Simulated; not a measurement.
System: rocksalt MgS, space group Fm-3m, 2 atoms in the primitive cell, in a cell relaxed beforehand; cubic a = 5.203 Å. Here all lengths are changed by ±0.5 %, and the atoms are carried along without relaxing. Computed with an electronic-structure code: r2SCAN, all-electron LAPW, no spin polarisation, no spin-orbit coupling, 8×8×8 k mesh.

Unstrained, the conduction levels that are followed lie 3.46 eV (X), 4.64 eV (Γ) and 5.22 eV (L) above the valence top at Γ.

> How will the band edges respond?

For each 1 % of strain: −64 meV at X, −252 meV at Γ and −45 meV at L. Over dlnV = 3 % that gives deformation potentials of −2.1 eV at X, −8.4 eV at Γ and −1.5 eV at L, against the valence top.

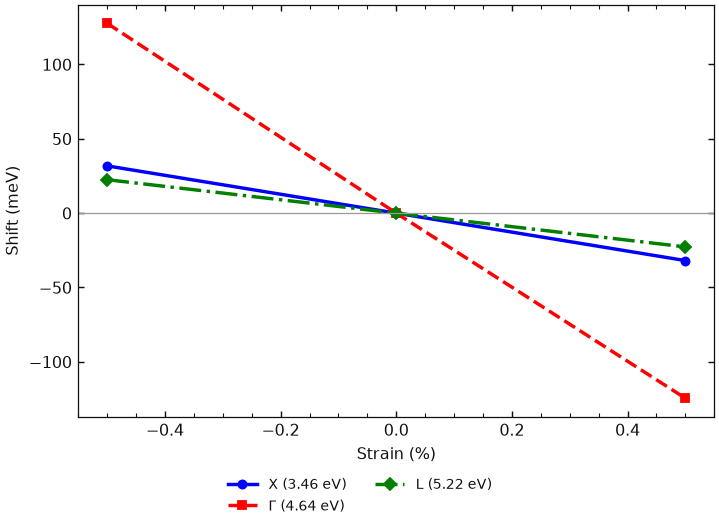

Shifts of the lowest conduction level at the points named, against the centre of the valence top at Γ (unstrained energies in the legend).

LDA, GGA and most meta-GGA functionals understate gaps.

Time and hardware: 3 timed runs behind this (inputs of 2 atoms) needed 6.1 to 6.7 s of wall time each, on one thread of Intel Xeon Platinum 8259CL (Skylake/Cascade Lake). The hosts were shared, and the program was a development build.
